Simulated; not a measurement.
# Energy of Ti along a strain of the cell

System: Ti (3 atoms in the cell).
Method: DFT PBE, scalar-relativistic, plane waves, PAW, PAW set soft_1, no spin polarisation.

The 7 runs differ only in the geometry, by a strain of the cell at fixed fractional positions. Against run 4, the strain is εzz = η. The structure derives from a Materials Project entry.

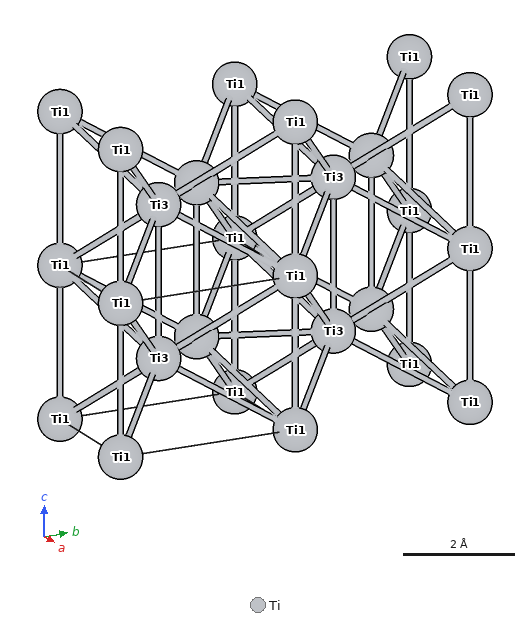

Figure 1. The structure of run 4 (ball-and-stick view of the cell of the calculation, repeated 1 × 2 × 2, seen slightly off an axis; atoms are numbered from 1 in the order of the input). An atom can appear more than once, as a periodic image.

## Input of run 4
```yaml
crystal:
  lattice:
    - [4.4417, 0.0, 0.0]
    - [-2.22085, 3.846625036, 0.0]
    - [0.0, 0.0, 2.8317615649]
  atoms:
    - { symbol: Ti, position: [0.0, 0.0, 0.0] }
    - { symbol: Ti, position: [0.3333333333, 0.6666666667, 0.5] }
    - { symbol: Ti, position: [0.6666666667, 0.3333333333, 0.5] }
basis:
  ecutwfc: 520.0
kpoints:
  mp_grid: { grid: [12, 12, 14] }
hamiltonian:
  xc: pbe
  pseudopotentials: { kind: paw, paw: { folder: soft_1 } }
scf:
  occupations: { method: gaussian, width: 0.15 }
output:
  forces: true
  stress: true
  eigenvalues: true
```

Command:
```bash
dft run input.yaml --threads 2 --pin off --max-ram 4096MiB --backend cpu --events-out ev --progress --plain --runs-dir out
```

Lattice vectors (Å) and fractional positions of run 4:
```
   4.441700    0.000000    0.000000
  -2.220850    3.846625    0.000000
   0.000000    0.000000    2.831762
Ti  0.000000  0.000000  0.000000
Ti  0.333333  0.666667  0.500000
Ti  0.666667  0.333333  0.500000
```

Run 6 differs from it as follows:
```diff
-    - [0.0, 0.0, 2.8317615649]
+    - [0.0, 0.0, 3.0583]
```

## Results, with one run withheld

| run | strain parameter η (%) | free energy per atom, from the lowest run given (meV) | pressure (GPa) |
| --- | --- | --- | --- |
| 1 | −11.9982 | 283.10 | 30.15 |
| 2 | −8.0007 | 131.76 | 21.38 |
| 3 | −3.9997 | 38.44 | 13.76 |
| 4 | 0.0000 | 0.00 | 7.49 |
| 5 | 3.9989 | 5.20 | 2.45 |
| 6 | 7.9999 | ? | ? |
| 7 | 12.0010 | 104.76 | −4.73 |

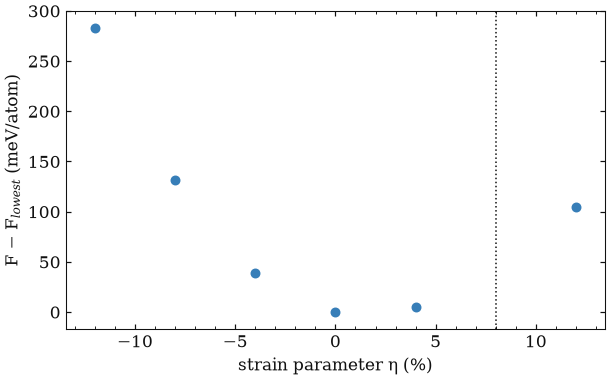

Figure 2. Free energy per atom of the runs given; the dotted line marks run 6.

What should run 6 give?

A cubic polynomial in the coordinate, fitted to the 6 runs given, misses them by at most 1.17 meV per atom. With x = η + 1.3331, it reads F = 8.133 − 7.6656 x + 1.4429 x² − 0.0243 x³ (meV per atom). At run 6 it gives 42.52 meV per atom, and the run itself gives 43.53. The fit has its minimum at η = 1.5303 %. The fit misses that run by 1.01 meV per atom.

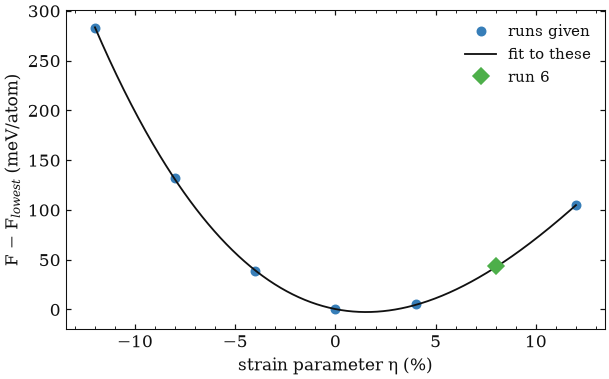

Figure 3. The fit and the withheld run.

## Output, shortened to warnings, some set-up lines, iterations and results (run 6)
```
Basis set: ecut = 520 eV, 1397 PW (Γ), exchange–correlation on 72×72×48 points (8 copies of the dense FFT grid, shifted against one another)
Symmetry: 24 space group operations
k-points: 152 of 2016
Initial density: superposition of atomic densities (chi_scale 0.1, normalization cell)
[...]
SCF iter   1: F=—  HF=-7499.510867 eV  |F-HF|=—  |Δ(HF+E_count)|=         —  Δρ=6.43e-2  dr2=2.81e0  ethr=3.10e-3  ⟨swp⟩=3.0  Hψ=11266  notcnv=0
SCF iter   2: F=—  HF=-7498.988777 eV  |F-HF|=—  |Δ(HF+E_count)|=   5.22e-1  Δρ=3.33e-2  dr2=8.77e-1  ethr=3.10e-3  ⟨swp⟩=2.2  Hψ=6085  notcnv=0
SCF iter   3: F=—  HF=-7498.828931 eV  |F-HF|=—  |Δ(HF+E_count)|=   1.60e-1  Δρ=8.05e-3  dr2=5.97e-2  ethr=2.43e-3  ⟨swp⟩=2.2  Hψ=4923  notcnv=0
SCF iter   4: F=—  HF=-7498.826271 eV  |F-HF|=—  |Δ(HF+E_count)|=   2.66e-3  Δρ=1.57e-3  dr2=8.42e-4  ethr=1.66e-4  ⟨swp⟩=2.0  Hψ=4293  notcnv=0
SCF iter   5: F=—  HF=-7498.826386 eV  |F-HF|=—  |Δ(HF+E_count)|=   1.16e-4  Δρ=3.91e-4  dr2=6.99e-5  ethr=2.34e-6  ⟨swp⟩=2.0  Hψ=6110  notcnv=0
SCF iter   6: F=—  HF=-7498.826376 eV  |F-HF|=—  |Δ(HF+E_count)|=   1.03e-5  Δρ=1.18e-4  dr2=1.26e-5  ethr=1.94e-7  ⟨swp⟩=2.0  Hψ=5001  notcnv=0
SCF iter   7: F=—  HF=-7498.826376 eV  |F-HF|=—  |Δ(HF+E_count)|=   1.41e-7  Δρ=5.03e-5  dr2=2.29e-6  ethr=3.49e-8  ⟨swp⟩=2.0  Hψ=4125  notcnv=0
SCF iter   8: F=—  HF=-7498.826376 eV  |F-HF|=—  |Δ(HF+E_count)|=   1.94e-7  Δρ=1.44e-5  dr2=1.95e-7  ethr=6.37e-9  ⟨swp⟩=1.7  Hψ=3547  notcnv=0
SCF iter   9: F=-7498.826376 eV  HF=-7498.826376 eV  |F-HF|=8.19e-11  |Δ(HF+E_count)|=   1.30e-8  Δρ=4.50e-7  dr2=1.24e-10  ethr=2.78e-10  ⟨swp⟩=4.3  Hψ=10297  notcnv=0
SCF 1 converged in 9 iterations: F = -7498.826376 eV  dr2 = 1.24e-10
SCF converged after 9 iterations
Free energy (F): -7498.826376 eV
Harris-Foulkes:  -7498.826376 eV  (|F-HF|=8.19e-11)
Internal energy: -7498.790317 eV  (E = F + TS)
E sigma→0 (E₀):  -7498.808347 eV
Entropy (-TS):   -0.036059 eV (-12.020 meV/atom)
Fermi energy:    13.187855 eV
--- Per-component energies (eV) ---
  E_band       = -478.810908
  E_kinetic    = 844.129012
  E_local      = -2655.858439  (includes V_loc(G=0)·N_el)
  E_nonlocal   = 182.325839
  E_hartree    = 1054.790604
  E_xc         = -348.422545
  E_vxc        = -436.301918  (∫ρ·V_xc dr)
  E_paw        = -3127.089059  (= ΣΔE_a)
  E_vpaw       = -522.687016  (= ΣTr[D̂ρ^β])
  E_aug_tail   = -0.000087  (compensation charges beyond the density's cutoff)
  E_ewald      = -3448.665642
  E_smearing   = -0.036059  (= −TS)
  E_closure    = -0.000000  (closes the sum)
  Σ components = -7498.826376   (vs F -7498.826376, Δ=0.00e0)
--- Forces (eV/Å), atoms counted from 1 ---
  atom   1  Ti    -0.00000000     0.00000000     0.00000000
  atom   2  Ti     0.00000000     0.00000000     0.00000000
  atom   3  Ti     0.00000000    -0.00000000     0.00000000
  max |Σ_I F_I| component: 7.40e-17 eV/Å
--- Stress (GPa, compression-positive) ---
        4.066663       0.000000       0.000000
        0.000000       4.066663       0.000000
        0.000000       0.000000     -12.795587
  P = ⅓ Tr σ = -1.5541 GPa (-15.541 kbar)
```

Time and hardware: 7 timed runs behind this (PBE single point; inputs of 3 atoms) took 10 to 15 s of wall time each (median 14 s), on 2 threads of Arm Neoverse N1. The hosts were shared, so the times are rough. The program was a development build.
